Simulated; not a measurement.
# N_i (6-fold void) in AlN (P6_3mc), charge −1, part 2 of 2

Wanted: the geometry of N_i (6-fold void) at charge −1 in AlN (P6_3mc), and the states that it brings. We take a cell of 72 host atoms with 1 N put in.

Plane-wave PAW DFT, r2SCAN; relaxation and single points of a defect supercell at fixed charge in a uniform background.

So far: The structure; Geometry, r2SCAN.

### 2. Geometry, r2SCAN (continued)

Level of this step: plane-wave PAW DFT, r2SCAN; relaxation of all atoms of a defect supercell at fixed charge in a uniform background; PAW set soft_1.

Relaxation path (22 of 27):

```csv
step,energy less that of the first step (eV),largest force component (eV/Å)
1,0.0000,7.0382
2,-4.1544,3.6715
3,-5.4007,0.7207
5,-5.5688,0.6376
6,-5.6066,0.1311
7,-5.6150,0.4333
8,-5.6411,0.1999
10,-5.6074,0.6123
11,-5.6632,0.1012
12,-5.6352,0.4978
13,-5.6783,0.1121
15,-5.6973,0.1856
16,-5.6821,0.4420
17,-5.7146,0.0811
18,-5.7177,0.1528
20,-5.7176,0.1734
21,-5.7177,0.1529
22,-5.7175,0.1747
23,-5.7208,0.0649
25,-5.7215,0.0266
26,-5.7214,0.0633
27,-5.7220,0.0093
```

Relaxation steps 9, 10, 12, 16, 19, 20, 22, 24 and 1 more were tried and not accepted.

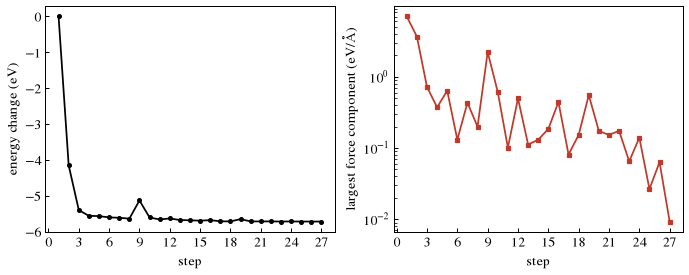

Energy and largest force along the relaxation.

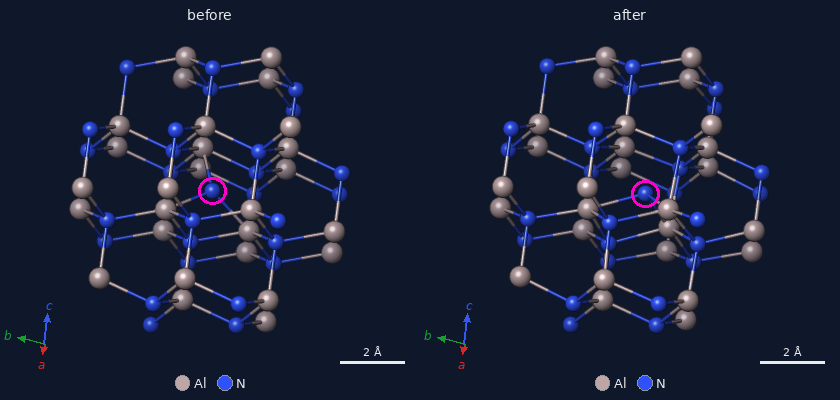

Before and after: the atoms that start within 5 Å of the centre. N73, which moves most, is ringed if it is among them.

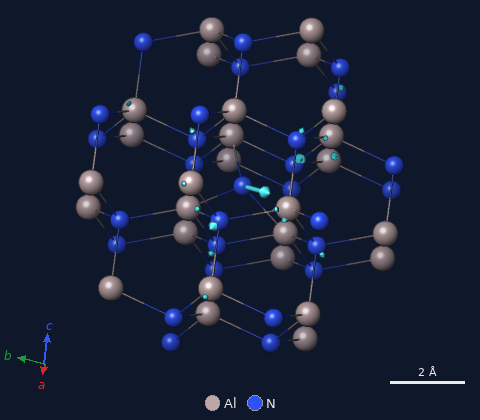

Displacements in the relaxation from the typed sites near the centre, exaggerated, the mean shift taken out; the longest in the cell stands for 0.83 Å.

The atoms that moved most (Å, from the sites as typed, ahead of the random displacement, the mean shift of all atoms taken out):

```csv
atom,dx,dy,dz,length
N73,-0.679,-0.418,-0.212,0.826
N60,0.175,-0.088,0.170,0.260
N47,-0.144,0.094,-0.143,0.224
Al57,0.109,-0.051,0.078,0.144
N68,0.018,0.069,0.097,0.121
N71,0.064,0.054,-0.086,0.120
N36,-0.042,-0.033,0.097,0.111
N39,-0.006,-0.066,-0.086,0.109
```

The largest force component ends at 0.0093 eV/Å, within the tolerance of 0.02 eV/Å. The energy fell by 5.72 eV, counted from the randomly displaced start.

Neighbours of N73 at the end:

| atom | distance (Å) |
| --- | --- |
| Al62 | 1.852 |
| Al38 | 1.894 |
| Al70 | 1.895 |
| N36 | 2.253 |
| N68 | 2.255 |
| N39 | 2.330 |
| N71 | 2.331 |
| N60 | 2.368 |

### 3. Single point

The relaxed structure is kept and the sampling changed to a 2×2×2 shifted mesh. This run also reports how far each state near the gap is spread, and the spin density at the nuclei.

The sampling is now a 2×2×2 shifted mesh.

File qm1_M2.point/input.yaml:

```yaml
crystal:
  checkpoint: "../qm1_M2.relax.run"
  host: checkpoint
total_charge: -1
basis:
  ecutwfc: 500
  xc_grid: 2
hamiltonian:
  xc: r2scan
  pseudopotentials: { kind: paw, paw: { folder: soft_1 } }
kpoints:
  mp_grid: { grid: [2, 2, 2], shift: [0.5, 0.5, 0.5] }
magnetization:
  spin_polarized: true
  initial_magnetization: 2
  spin_locking: { lock_magnetization: hard }
scf:
  occupations: { method: fermi_dirac, width: 0.01 }
  max_iter: 80
output:
  forces: true
  eigenvalues: true
  charged_corrections:
    epsilon: [4.49, 4.49, 4.72]
    static_epsilon: [8.15, 8.15, 9.65]
    defect_position: [0.768304, 0.717485, 0.095]
  eigenstates: { localisation: true }
  populations: true
  efg: {}
  band_densities: [{ bands: [v1, v1] }, { bands: [c1, c1] }]
  write_density: true
  write_potential: true
  volumetric_format: npy
  elf: true
checkpoint:
  read: "../qm1_M2.relax.run"
  write: "../qm1_M2.point.run"
  compress: false
  write_wavefunctions: false
  write_every: 100000
```

On the command line:

```
$ dft run input.yaml --threads 4 --pin off --max-ram 15073MiB --backend cpu --events-out ev --progress --plain --runs-dir out
```

Numbers of over 12 decimals in the logs are rounded to 6 here.

The program printed:

```text
[...]
crystal.checkpoint: the structure is that of <dir>, a `relax` run, at its step 27: its result, under r2scan at a charge of -1 e; 73 atoms read, 0 with a starting moment; crystal.structure_sha256 for this input is
[...]
Crystal: 73 atoms, lattice volume = 748.907 Å³
Basis set: ecut = 500 eV, 18913 PW (Γ), exchange–correlation on 144×144×150 points (8 copies of the dense FFT grid, shifted against one another)
Bands: 221, of which v1, the nominal top of the filled ones, is band 147 counted from 1 (146 counted from 0)
Symmetry: 1 space group operations
[...]
k-points: 4 of 8 (time reversal used)
[...]
Stability of the state it starts from, as read at its close in the collinear treatment: not read, because the mixer in use, unlike msr1, does not test its closes by its own steps (another_mixer); its run was given moments
Starting moments: Σ|m| = 2 μB on 73 of 73 sites; this step starts from the density that it was given
[...]
SCF iter   8: F=-33793.617445 eV  HF=-33793.617445 eV  |F-HF|=8.09e-9  |Δ(HF+E_count)|=   2.97e-7  Δρ=1.68e-6 (↑1.52e-6 ↓1.68e-6)  dr2=4.15e-8  dr2_τ=7.06e-10  dr2_m=2.34e-9  M=2.000 μB ∫|m|=2.210 μB  ethr=3.40e-11  ⟨swp⟩=11.9  Hψ=11868  notcnv=0
SCF 1 converged in 8 iterations: F = -33793.617445 eV  dr2 = 4.15e-8
[...]
this state was not tested for a lower state beside it, because the mixer in use, unlike msr1, does not test its closes by its own steps (another_mixer; see scf.mixing.algorithm and scf.lower_state_search)
SCF converged after 8 iterations
Magnetization: 2.0000 μB (148.0000 up, 146.0000 down)
Absolute magnetization: 2.2134 μB (∫|ρ↑−ρ↓|, with the PAW one-centre terms)
[...]
Per-site moments (μB) at R_I (Å): [(6.08477065260006e-6, 0.775542), (0.000212585, 0.775598), (0.000590029, 0.779319), [... 70 left out ...]
Free energy (F): -33793.617445 eV
[...]
Internal energy: -33793.617445 eV  (E = F + TS)
E sigma→0 (E₀):  -33793.617445 eV
Fermi energy:    9.196313 (↑ 10.395698, ↓ 9.196313) eV
[...]
--- Forces (eV/Å), atoms counted from 1 ---
  atom   1  Al     0.01864846    -0.00983616    -0.02051517
  atom   2  Al    -0.02770066     0.01684241    -0.02199722
  [... 30 atoms left out ...]
  atom  33  Al     0.02430100    -0.03216626    -0.00965396
  [... 4 atoms left out ...]
  atom  38  Al    -0.01400719    -0.00185116     0.00451690
  [... 2 atoms left out ...]
  atom  41  Al     0.02263385    -0.01686785    -0.02528673
  [... 18 atoms left out ...]
  atom  60  N     -0.04220287     0.01639867     0.04568825
  [... 1 atom left out ...]
  atom  62  Al    -0.02337135     0.01369584    -0.01169992
  [... 2 atoms left out ...]
  atom  65  Al     0.03886493    -0.00640708    -0.01265523
  [... 2 atoms left out ...]
  atom  68  N     -0.03122576     0.00569551     0.01046768
  [... 1 atom left out ...]
  atom  70  Al    -0.00657763     0.01331132    -0.00377734
  atom  71  N      0.01761571    -0.00231576     0.03380770
  [... 1 atom left out ...]
  atom  73  N      0.01578457    -0.01104718    -0.04250435
  max |Σ_I F_I| component: 5.85e-2 eV/Å
--- PAW observables at the nuclei: V_zz in 10²¹ V/m², potentials from the cell's mean, atoms counted from 1 ---
  [... 64 lines on atoms farther from the defect left out ...]
  atom  33  Al V_zz =    -1.467139   η = 0.7364   by run symmetry: allowed
            electrostatic potential = -1230.759018 V   contact ρ = 10108.054918 e/Å³   contact ρ_s (e/Å³): all electrons -0.049541, valence -0.046168
  [... 8 lines on atoms farther from the defect left out ...]
  atom  38  Al V_zz =    -2.326426   η = 0.9490   by run symmetry: allowed
[...]
atom  41  Al V_zz =    +0.967757   η = 0.8441   by run symmetry: allowed
[...]
atom  60  N  V_zz =    -2.839842   η = 0.0131   by run symmetry: allowed
[...]
atom  62  Al V_zz =    -3.492122   η = 0.1511   by run symmetry: allowed
[...]
atom  65  Al V_zz =    -1.459229   η = 0.7431   by run symmetry: allowed
[...]
atom  68  N  V_zz =    +0.526826   η = 0.5988   by run symmetry: allowed
[...]
atom  70  Al V_zz =    -2.317373   η = 0.9403   by run symmetry: allowed
[...]
atom  71  N  V_zz =    -0.388645   η = 0.3771   by run symmetry: allowed
[...]
atom  73  N  V_zz =   -10.683771   η = 0.0027   by run symmetry: allowed
[...]
F Makov-Payne    = n/a  (the rows are of the electrons' constant alone; dft place-levels tells what screens the charge)
[...]
--- Band table (eV; the first three rows and the last of 8) ---
[...]
[... further k-points left out ...]
--- Löwdin populations: 73 sites ---
  site symbol       q [e]    m [muB]
     0     Al      1.8697    -0.0000
     1     Al      1.8699     0.0007
  [... 30 atoms left out ...]
    32     Al      1.8634    -0.0129
  [... 4 atoms left out ...]
    37     Al      1.8745    -0.0216
  [... 2 atoms left out ...]
    40     Al      1.8652    -0.0163
  [... 18 atoms left out ...]
    59      N      6.0688     0.0167
  [... 1 atom left out ...]
    61     Al      1.8831    -0.0253
  [... 2 atoms left out ...]
    64     Al      1.8633    -0.0128
  [... 2 atoms left out ...]
    67      N      6.0127     0.1781
  [... 1 atom left out ...]
    69     Al      1.8745    -0.0215
    70      N      6.0226     0.1639
  [... 1 atom left out ...]
    72      N      5.6527     1.2916
  spilling = 0.008580 (of n_electrons = 294.000000)
--- Band densities, each state counted as filled ---
  window                                       electrons  max residual (eV)  cut levels
  bands: [v1, v1]                    1.000000 + 1.000000             6.5e-5           0
  bands: [c1, c1]                    1.000000 + 1.000000             4.5e-5           0
```

Elapsed: 3.5 min, on 4 threads of Arm Neoverse V1, shared host; peak memory 4.6 GiB; 13 min of CPU time.

Under r2SCAN at a 2×2×2 shifted mesh the largest force component on this structure is 0.06 eV/Å.

From eigenstates.tsv, first k-point; energies on the run's zero. The participation number counts the atoms that a state is spread over, of 73; bands count from 0.

```csv
spin,band,energy (eV),occupation,participation,largest share on,share
down,140,6.613,1.00,23.3,N39,0.13
down,141,6.674,1.00,39.0,N23,0.05
down,142,6.715,1.00,35.7,N36,0.06
down,143,6.749,1.00,36.3,N39,0.06
down,144,6.863,1.00,31.2,N60,0.09
down,145,8.560,1.00,4.6,N73,0.41
down,146,9.831,0.00,4.2,N73,0.46
down,147,10.582,0.00,3.3,N73,0.53
down,148,12.965,0.00,67.2,Al14,0.03
down,149,13.030,0.00,64.4,Al49,0.03
down,150,13.089,0.00,66.0,N19,0.02
up,142,6.664,1.00,39.9,N55,0.05
up,143,6.713,1.00,39.6,N39,0.05
up,144,6.817,1.00,32.4,N60,0.09
up,145,7.934,1.00,5.7,N73,0.36
up,146,8.106,1.00,4.9,N73,0.37
up,147,8.244,1.00,4.8,N73,0.41
up,148,12.940,0.00,67.2,Al14,0.03
up,149,13.018,0.00,64.0,Al49,0.03
up,150,13.071,0.00,66.7,Al5,0.02
up,151,13.206,0.00,64.8,Al42,0.03
up,152,13.297,0.00,65.9,Al2,0.03
```

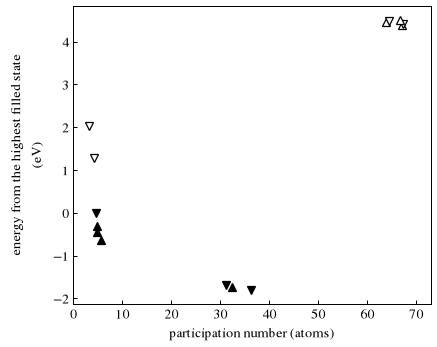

States next to the filling edge at the first k-point: energy against spread. Filled marks are occupied, open marks empty; triangles up and down are the spins.

Under r2SCAN at the first k-point of a 2×2×2 shifted mesh, the highest filled state is spin down, spread over 5 of 73 atoms, and the lowest empty one, 1.27 eV above it, is spin down, spread over 4 of 73 atoms.

Löwdin populations of the atoms near the centre, and their excess over far atoms of the same element, which can also hold differences between inequivalent host sites (the log counts sites from 0):

| atom | distance from the centre (Å) | electrons | excess |
| --- | --- | --- | --- |
| N73 | 0.83 | 5.653 | -0.423 |
| Al62 | 1.75 | 1.883 | 0.013 |
| Al70 | 1.80 | 1.875 | 0.005 |
| Al65 | 1.81 | 1.863 | -0.006 |
| N68 | 1.92 | 6.013 | -0.063 |
| N71 | 1.94 | 6.023 | -0.053 |
| N60 | 2.06 | 6.069 | -0.007 |
| Al38 | 2.71 | 1.874 | 0.005 |

The largest moments in the atoms' spheres: N73 0.96, N36 0.14, N68 0.14, N39 0.13, N71 0.13, N60 0.01 μB.

Isotropic hyperfine couplings from the contact spin densities (Fermi contact term with core polarisation, no dipolar part), the largest:

```csv
atom,isotope,distance from the centre (Å),contact spin density (e/Å³),A (MHz)
Al9,27Al,4.69,0.365,31.5
Al49,27Al,3.63,0.363,31.3
N73,14N,0.83,1.16,27.7
N36,14N,2.87,0.882,21.1
N68,14N,1.92,0.877,21.0
Al38,27Al,2.71,-0.222,-19.1
Al70,27Al,1.80,-0.221,-19.1
Al62,27Al,1.75,-0.197,-17.0
N39,14N,2.88,0.704,16.8
N71,14N,1.94,0.702,16.8
```

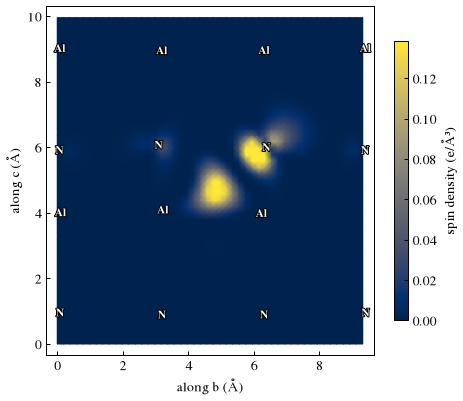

Spin density in the bc plane at fractional x = 0.768, through the centre, with atoms of Al and N within 0.45 Å of it.

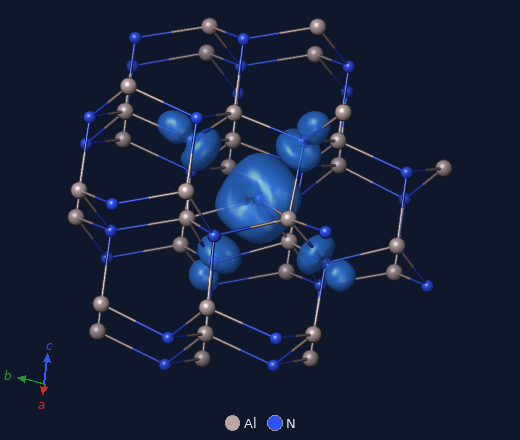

Surface of spin density = 0.054 e/Å³, which holds about 70 % of the integral of its size. Atoms within 5.5 Å of the centre are drawn.

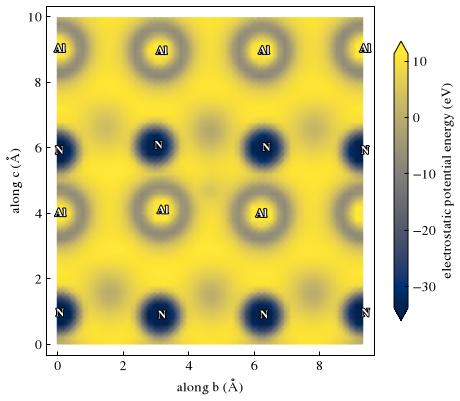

Electrostatic potential energy in the bc plane at fractional x = 0.768, through the centre, with atoms of Al and N within 0.45 Å of it. With pseudopotentials it is smooth inside the atoms' cores, unlike the true potential.

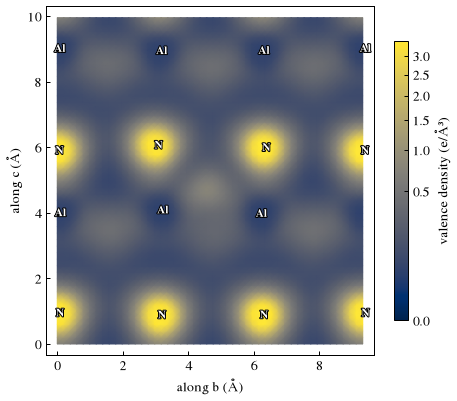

Valence density in the bc plane at fractional x = 0.768, through the centre, with atoms of Al and N within 0.45 Å of it. It is the smooth field of the valence electrons, not physical close to the nuclei. The colour scale is stretched toward low values.

From the caveats of place-levels on the r2SCAN run of this state at a 2×2×2 shifted mesh, each cut to its opening words:

- charge −1 (2 μB): its displacements don't fall off away from the defect: farther atoms stand 0.024 Å off the host's places
- charge −1 (2 μB): flagged: stability check not made

### 4. Outcome

```
charge                                                                 : −1
total moment                                                           : 2.00 μB, locked in the input
energy over the lowest state of this charge, uncorrected               : 2.86 eV
energy gained in the first finished relaxation of this state as set up : 5.72 eV, from the start as set up
largest displacement from the places given at the start                : 0.83 Å
neighbours of N73                                                      : Al 1.85, Al 1.89, Al 1.89, N 2.25, N 2.25, N 2.33, N 2.33, N 2.37 Å
correction by place-levels, image charge and alignment (r2SCAN)        : 0.12 eV
highest filled state at the first k-point                              : spin down, spread over 5 of 73 atoms
lowest empty state at the first k-point                                : 1.27 eV above it, spin down, spread over 4 of 73 atoms
largest moment in an atom's sphere                                     : 0.96 μB on N73
largest contact hyperfine coupling                                     : 32 MHz (27Al, Al9)
```

What this shows: At charge −1 the cell relaxes by 5.72 eV from its start (a figure that depends in part on that start) in its first finished relaxation; after the last one (r2SCAN) atoms stand up to 0.83 Å from the places given at the start; at the first k-point the highest filled state is spread over 5 of 73 atoms and the lowest empty one lies 1.27 eV above it. place-levels (r2SCAN) holds charge −1 at 0 μB (lowest) and 2 μB (2.85 eV over the lowest), and puts (0/−1) at 2.13 eV and (−1/−2) at 5.79 eV (no change of the lowest state) above the valence top, with a gap of 4.88 eV. Another run of this charge, with another spin or start, lies 2.86 eV lower under r2SCAN at a 2×2×2 shifted mesh, so this is not the ground state. The energy fell by 5.722 eV from the randomly displaced start; against the sites as typed, N73 ends farthest off, by 0.83 Å, once the mean shift is taken out. N73 ends 0.83 Å from where it was put, so the defect's name tells the start alone. What this leaves open: r2SCAN makes the gap too small and tends to spread out bound carriers.

[Logs are printed without paths, hosts, clocks, repeated set-up lines and the standing remarks that a program may print on its own settings, such as how far it seeks lower states.]

[Hosts, paths, dates, database ids (printed as entryN), source tags and the programs' standing remarks are cut or masked in the printed files.]

[A defect's name tells the site on which it was built; relaxed atoms can leave that site.]

[For some hosts the program warned that the k-mesh of the response run may be too coarse for force constants and the static dielectric constant; such warnings are not shown here.]
